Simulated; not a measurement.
# V_Cl in KCl (Fm-3m), charge −1, part 2 of 2

How does the lattice of KCl (Fm-3m) respond to V_Cl at charge −1, and which states lie at the filling edge? The model is a cell of 54 host atoms with 1 Cl taken out.

Plane-wave PAW DFT, PBEsol; relaxation and single points of a defect supercell at fixed charge in a uniform background.

So far: The starting structure; Relaxation, PBEsol.

**3. Single point on the relaxed structure**

Level of this step: plane-wave PAW DFT, PBEsol; single point of a charged defect supercell on the structure relaxed with PBEsol.

Defect states can disperse in a cell of this size, so the energy is taken again at a 2×2×2 shifted mesh, on the relaxed structure. This run also reports how far each state near the gap is spread, and the spin density at the nuclei.

The sampling is now a 2×2×2 shifted mesh.

File qm1_M2.point/input.yaml:

```yaml
crystal:
  checkpoint: "../qm1_M2.relax.run"
  host: checkpoint
total_charge: -1
basis:
  ecutwfc: 420
  xc_grid: 2
hamiltonian:
  xc: pbesol
kpoints:
  mp_grid: { grid: [2, 2, 2], shift: [0.5, 0.5, 0.5] }
magnetization:
  spin_polarized: true
  initial_magnetization: 2
  spin_locking: { lock_magnetization: hard }
scf:
  occupations: { method: fermi_dirac, width: 0.01 }
  max_iter: 60
output:
  forces: true
  eigenvalues: true
  charged_corrections:
    epsilon: 2.38
    static_epsilon: 5.25
    defect_position: [0.5, 0.5, 0.5]
  eigenstates: { localisation: true }
  populations: true
  efg: {}
checkpoint:
  read: "../qm1_M2.relax.run"
  write: "../qm1_M2.point.run"
  compress: false
  write_wavefunctions: false
  write_every: 100000
```

The run is started by

```sh
$ dft run input.yaml --threads 4 --pin off --max-ram 14131MiB --backend cpu --events-out ev --progress --plain --runs-dir out
```

Numbers of over 12 decimals in the logs are rounded to 6 here.

Output:

```text
[...]
crystal.checkpoint: the structure is that of <dir>, a `relax` run, at its step 3: its result, under pbesol at a charge of -1 e; 53 atoms read, 0 with a starting moment; crystal.structure_sha256 for this input is
[...]
Crystal: 53 atoms, lattice volume = 1642.389 Å³
Basis set: ecut = 420 eV, 32143 PW (Γ), exchange–correlation on 180×180×180 points (8 copies of the dense FFT grid, shifted against one another)
Bands: 267, of which v1, the nominal top of the filled ones, is band 213 counted from 1 (212 counted from 0)
Symmetry: 1 space group operations
[...]
k-points: 4 of 8 (time reversal used)
[...]
Stability of the state it starts from, as read at its close in the collinear treatment: not read negative (Ritz values of 1 − χ₀K, real part plus size of imaginary part, from 1.0 to 1.9, by its mixing steps under no symmetry); [...]
Starting moments: Σ|m| = 2 μB on 53 of 53 sites; this step starts from the density that it was given
[...]
iter 1 solved again at ethr=3.16e-6 eV; its pass at ethr=3.10e-3 eV (dr2=1.35e-2 eV) is discarded
[...]
SCF iter   7: F=-68608.383418 eV  HF=-68608.383418 eV  |F-HF|=8.05e-9  |Δ(HF+E_count)|=   1.23e-8  Δρ=2.40e-7 (↑2.40e-7 ↓2.19e-7)  dr2=6.29e-9  dr2_m=4.17e-11  M=2.000 μB ∫|m|=2.016 μB  ethr=2.35e-11  ⟨swp⟩=4.2  Hψ=5551  notcnv=0
SCF 1 converged in 7 iterations: F = -68608.383418 eV  dr2 = 6.29e-9
[...]
SCF converged after 7 iterations
[...]
Magnetization: 2.0000 μB (214.0000 up, 212.0000 down)
Absolute magnetization: 2.0167 μB (∫|ρ↑−ρ↓|, with the PAW one-centre terms)
[...]
Per-site moments (μB) at R_I (Å): [(0.00629725, 1.287092), (0.00291521, 1.287072), (0.00599034, 1.285897), [... 50 left out ...]
Free energy (F): -68608.383418 eV
[...]
Internal energy: -68608.383418 eV  (E = F + TS)
E sigma→0 (E₀):  -68608.383418 eV
Entropy (-TS):   -0.000000 eV (-0.000 meV/atom)
Fermi energy:    6.093255 (↑ 6.607385, ↓ 3.261429) eV
[...]
--- Forces (eV/Å), atoms counted from 1 ---
  atom   1  K     -0.00108878    -0.00014315     0.00220471
  atom   2  Cl     0.00243725     0.00106346     0.00009801
  [... 25 atoms left out ...]
  atom  28  K      0.01794207     0.02020993     0.01597969
  [... 3 atoms left out ...]
  atom  32  K      0.01847038     0.01801624     0.01867874
  atom  33  Cl     0.02221528     0.02427489     0.01845611
  atom  34  K     -0.01635215    -0.01870207    -0.01734712
  [... 4 atoms left out ...]
  atom  39  Cl    -0.01048514     0.00541575     0.00265507
  [... 3 atoms left out ...]
  atom  43  Cl    -0.00707905     0.00001334     0.00803359
  atom  44  K      0.01903615     0.01693178     0.01719066
  atom  45  Cl     0.02405824     0.01904297     0.02058678
  atom  46  K     -0.01763705    -0.01514926    -0.01988500
  [... 3 atoms left out ...]
  atom  50  K     -0.01930602    -0.01641608    -0.01924385
  [... 3 atoms left out ...]
  max |Σ_I F_I| component: 9.10e-7 eV/Å
--- PAW observables at the nuclei: V_zz in 10²¹ V/m², potentials from the cell's mean, atoms counted from 1 ---
  [... 54 lines on atoms farther from the defect left out ...]
  atom  28  K  V_zz =    +0.539922   η = 0.1382   by run symmetry: allowed
            electrostatic potential = -2062.461629 V   contact ρ = 34666.243880 e/Å³   contact ρ_s (e/Å³): all electrons +1.004416, valence +0.998107
  [... 6 lines on atoms farther from the defect left out ...]
  atom  32  K  V_zz =    +0.522091   η = 0.1280   by run symmetry: allowed
[...]
atom  33  Cl V_zz =    +0.078825   η = 0.4575   by run symmetry: allowed
[...]
atom  34  K  V_zz =    +0.527432   η = 0.1461   by run symmetry: allowed
[...]
atom  39  Cl V_zz =    -0.100500   η = 0.3564   by run symmetry: allowed
[...]
atom  43  Cl V_zz =    -0.094635   η = 0.3957   by run symmetry: allowed
[...]
atom  44  K  V_zz =    +0.523048   η = 0.1385   by run symmetry: allowed
[...]
atom  45  Cl V_zz =    +0.082480   η = 0.1943   by run symmetry: allowed
[...]
atom  46  K  V_zz =    +0.538051   η = 0.1285   by run symmetry: allowed
[...]
atom  50  K  V_zz =    +0.536576   η = 0.1330   by run symmetry: allowed
[...]
--- Charged-cell corrections in eV (Makov–Payne, q = -1.000 e, ε = 2.380 of the electrons, 5.250 with the ions) ---
[...]
E_corr1          = +0.740558  (monopole, q²α_M/2εL)
  F Makov-Payne    = n/a  (the rows are of the electrons' constant alone; dft place-levels tells what screens the charge)
[...]
--- Band table (eV; the first three rows and the last of 8) ---
[...]
[... further k-points left out ...]
--- Löwdin populations: 53 sites ---
  site symbol       q [e]    m [muB]
     0      K      8.2812     0.0412
     1     Cl      7.7050     0.0063
  [... 25 atoms left out ...]
    27      K      8.3482     0.1390
  [... 3 atoms left out ...]
    31      K      8.3484     0.1392
    32     Cl      7.7077     0.0114
    33      K      8.3484     0.1392
  [... 4 atoms left out ...]
    38     Cl      7.7077     0.0121
  [... 3 atoms left out ...]
    42     Cl      7.7077     0.0121
    43      K      8.3483     0.1391
    44     Cl      7.7077     0.0114
    45      K      8.3484     0.1392
  [... 3 atoms left out ...]
    49      K      8.3481     0.1388
  [... 3 atoms left out ...]
  spilling = 0.004262 (of n_electrons = 426.000000)
```

It took 5.9 min on 4 threads of Arm Neoverse V1, shared host; peak memory 8 GiB.

In the SCF lines HF is the Harris–Foulkes energy and dr2 the Hartree energy of the density residual, in eV; the loop may stop once dr2 is under the threshold and the program's other checks hold. Hψ counts applications of the Hamiltonian.

Under PBEsol at a 2×2×2 shifted mesh the largest force component on this structure is 0.03 eV/Å.

From eigenstates.tsv, first k-point; energies on the run's zero. The participation number counts the atoms that a state is spread over, of 53; bands count from 0.

```csv
spin,band,energy (eV),occupation,participation,largest share on,share
down,206,0.636,1.00,20.5,Cl53,0.10
down,207,0.636,1.00,20.6,Cl53,0.10
down,208,0.642,1.00,17.9,Cl24,0.09
down,209,0.708,1.00,27.3,Cl53,0.05
down,210,0.776,1.00,25.7,Cl53,0.06
down,211,0.776,1.00,25.7,Cl53,0.06
down,212,5.740,0.00,21.9,K32,0.08
down,213,6.566,0.00,29.9,K32,0.06
down,214,7.216,0.00,48.1,K28,0.03
down,215,7.454,0.00,47.6,K34,0.04
down,216,7.454,0.00,47.9,K32,0.04
up,208,0.632,1.00,18.7,Cl24,0.09
up,209,0.700,1.00,27.1,Cl53,0.05
up,210,0.768,1.00,25.8,Cl53,0.06
up,211,0.768,1.00,25.7,Cl53,0.06
up,212,5.081,1.00,10.0,K34,0.13
up,213,6.255,1.00,49.1,K32,0.03
up,214,7.039,0.00,37.7,K28,0.05
up,215,7.182,0.00,17.3,K34,0.10
up,216,7.184,0.00,17.3,K32,0.12
up,217,7.360,0.00,50.6,K34,0.03
up,218,7.399,0.00,51.6,K34,0.02
```

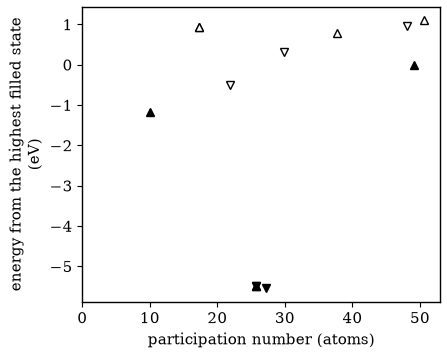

States next to the filling edge at the first k-point: energy against spread. Filled marks are occupied, open marks empty; triangles up and down are the spins.

Under PBEsol at the first k-point of a 2×2×2 shifted mesh, the highest filled state is spin up, spread over 49 of 53 atoms, and the lowest empty one, 0.52 eV below it, is spin down, spread over 22 of 53 atoms.

Löwdin populations of the atoms near the centre, and their excess over far atoms of the same element, which can also hold differences between inequivalent host sites (the log counts sites from 0):

```csv
atom,distance from the centre (Å),electrons,excess
K46,3.14,8.348,0.075
K50,3.14,8.348,0.075
K44,3.14,8.348,0.075
K34,3.15,8.348,0.075
K32,3.15,8.348,0.075
K28,3.16,8.348,0.075
Cl45,4.40,7.708,0.003
Cl43,4.40,7.708,0.003
```

The atoms' spheres hold 0.36 of the 2 μB, none over 0.03 μB.

Isotropic hyperfine couplings from the contact spin densities (Fermi contact term with core polarisation, no dipolar part), the largest:

```csv
atom,isotope,distance from the centre (Å),contact spin density (e/Å³),A (MHz)
Cl43,35Cl,4.40,0.688,22.3
Cl16,35Cl,4.42,0.688,22.3
Cl39,35Cl,4.41,0.687,22.3
Cl12,35Cl,4.42,0.686,22.3
Cl31,35Cl,4.41,0.686,22.3
Cl24,35Cl,4.41,0.685,22.2
Cl53,35Cl,7.64,0.659,21.4
Cl2,35Cl,7.64,0.658,21.4
Cl49,35Cl,6.24,0.634,20.6
Cl14,35Cl,6.24,0.632,20.5
```

From the caveats of place-levels on the PBEsol run of this state at a 2×2×2 shifted mesh, each cut to its opening words:

- charge −1 (2 μB): it parts from the run at its places by a charge that spreads by about 5.2 Å along one vector (1.9 Å or more is wide), by its potential at epsilon 2.38, taken [...]
- charge −1 (2 μB): its alignment with the host at atomic sites is doubtful: the cell is too small to show whether the defect's potential has decayed: take a larger one
- charge −1 (2 μB): its moments are held at its close (magnetization.spin_locking), by a field of 0.354 eV a Bohr magneton, and its energy and levels are of the state that this [...]

**4. Results**

- charge: −1
- total moment: 2.00 μB, locked in the input
- energy over the lowest state of this charge, uncorrected: 0.61 eV
- energy gained in the first finished relaxation of this state as set up: 0.12 eV, from the randomly displaced start
- largest displacement from the ideal sites: 0.03 Å
- atoms nearest to the centre: K 3.14, K 3.14, K 3.14, K 3.15, K 3.15, K 3.16 Å
- highest filled state at the first k-point: spin up, spread over 49 of 53 atoms
- lowest empty state at the first k-point: 0.52 eV below it, spin down, spread over 22 of 53 atoms

At charge −1 the cell relaxes by 0.12 eV from its start (a figure that depends in part on that start) in its first finished relaxation; after the last one (PBEsol) atoms stand up to 0.03 Å from the ideal sites; at the first k-point the highest filled state is spread over 49 of 53 atoms and the lowest empty one lies 0.52 eV below it. place-levels (PBEsol) holds charge −1 at 0 μB (lowest) and 2 μB (0.56 eV over the lowest), and puts (0/−1) at 5.19 eV (with band filling) above the valence top, with a gap of 5.10 eV. Another run of this charge, with another spin or start, lies 0.61 eV lower under PBEsol at a 2×2×2 shifted mesh, so this is not the ground state. The energy fell by 0.120 eV from the randomly displaced start; against the sites as typed, K50 ends farthest off, by 0.03 Å, once the mean shift is taken out. Under PBEsol the spin or a carrier reads as spread out; as far as it is, those hyperfine couplings shrink as the cell grows and aren't those of a centre alone. What this leaves open: PBEsol makes the gap too small and tends to spread out bound carriers.

[Logs are printed without paths, hosts, clocks, repeated set-up lines and the standing remarks that a program may print on its own settings, such as how far it seeks lower states.]

[Hosts, paths, dates, database ids (printed as entryN), source tags and the programs' standing remarks are cut or masked in the printed files.]

[A defect's name tells the site on which it was built; relaxed atoms can leave that site.]

[For some hosts the program warned that the k-mesh of the response run may be too coarse for force constants and the static dielectric constant; such warnings are not shown here.]
